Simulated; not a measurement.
# Counting the atoms in a cell of YbNi₂B₂C

YbNi₂B₂C in the tetragonal space group I4/mmm; a = 3.460 Å and c = 10.370 Å. The picture shows the structure after relaxing cell and atoms with PBEsol.

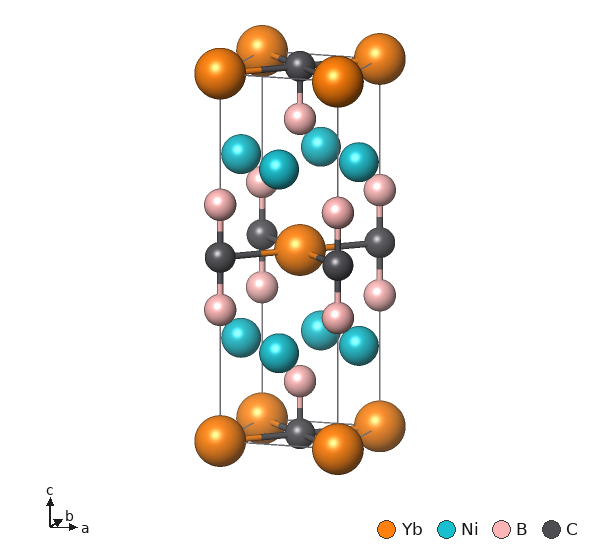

The picture shows more atoms than one cell owns: a corner is shared by eight cells, an edge by four and a face by two. That gives:

| element | place | drawn | share of each | atoms |
| --- | --- | --- | --- | --- |
| Yb | at a corner | 8 | 1/8 | 1 |
| Yb | inside | 1 | 1 | 1 |
| Ni | on a face | 8 | 1/2 | 4 |
| B | on an edge | 8 | 1/4 | 2 |
| B | inside | 2 | 1 | 2 |
| C | on an edge | 4 | 1/4 | 1 |
| C | on a face | 2 | 1/2 | 1 |

So the cell holds 2 Yb, 4 Ni, 4 B and 2 C, which is two formula units of YbNi₂B₂C.

Its volume is 124.16 Å³ and the atoms in it weigh 648.14 u, so the density is 648.14 × 1.6605 / 124.16 = 8.67 g/cm³.

Cost of the run (cell relaxation, PBEsol, spin-orbit, YbNi2B2C, 6 atoms, k-mesh 12×12×12, cutoff 420 eV): 13 min of wall time on 4 threads of Arm Neoverse V1, shared host.
